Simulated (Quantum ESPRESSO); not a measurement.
# Neighbours in Li₂Se, shell by shell

Li₂Se in the cubic space group Fm3̄m, with a = 5.850 Å. Cell and atoms were relaxed with LDA in Quantum ESPRESSO.

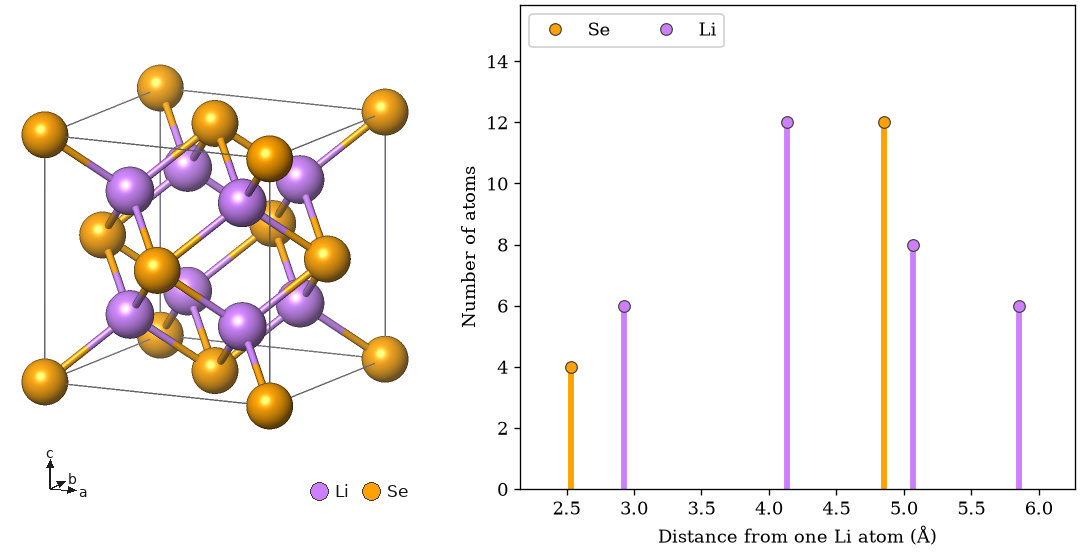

Counting outward from one Li, the atoms come in shells: 4 Se at 2.53 Å, 6 Li at 2.93 Å, 12 Li at 4.14 Å and 12 Se at 4.85 Å. These are the distances at which a pair distribution function of the crystal peaks. The nearest other Li atoms lie 2.93 Å away, 1.15 times as far as the first shell.

| distance (Å) | element | atoms |
| --- | --- | --- |
| 2.533 | Se | 4 |
| 2.925 | Li | 6 |
| 4.137 | Li | 12 |
| 4.851 | Se | 12 |
| 5.066 | Li | 8 |
| 5.850 | Li | 6 |

Cost of the run (Quantum ESPRESSO's pw.x, cell relaxation, LDA, Li2Se, 3 atoms, k-mesh 6×6×6, cutoff 1170.1 eV): 27 s of wall time on 4 MPI ranks of Intel Xeon at 2.30GHz, shared host.

[This study's Quantum ESPRESSO runs used version 7.5.]
